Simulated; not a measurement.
# SrTiO₃: electron bands

Tausonite (SrTiO₃) (space group Pm3̄m, No. 221), with a = 3.905 Å. The bands below were taken from a PBEsol calculation with spin–orbit coupling by the program (a plane-wave cutoff of 420 eV and 6 × 6 × 6 k-points). Dots are the computed points. Zero is the top of the valence band.

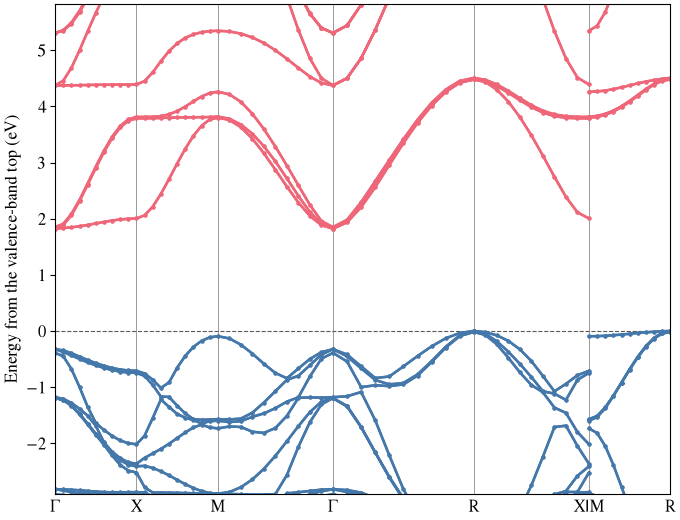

**Where on the path does the valence band peak?** At R.

**Where is the bottom of the conduction band?** At Γ.

**Is the gap on this path direct, and how large is it?** Indirect, 1.82 eV; the smallest vertical gap is 2.15 eV.

Gaps from PBEsol tend to fall short of measured ones, often by a third or more.

Run time: 3.7 min on 4 threads of Intel Xeon at 2.50GHz (Skylake/Cascade Lake), shared host (SCF, optical response and bands, PBEsol, spin-orbit, SrTiO3, 5 atoms, k-mesh 6×6×6, cutoff 420 eV, dense mesh 8×8×8).
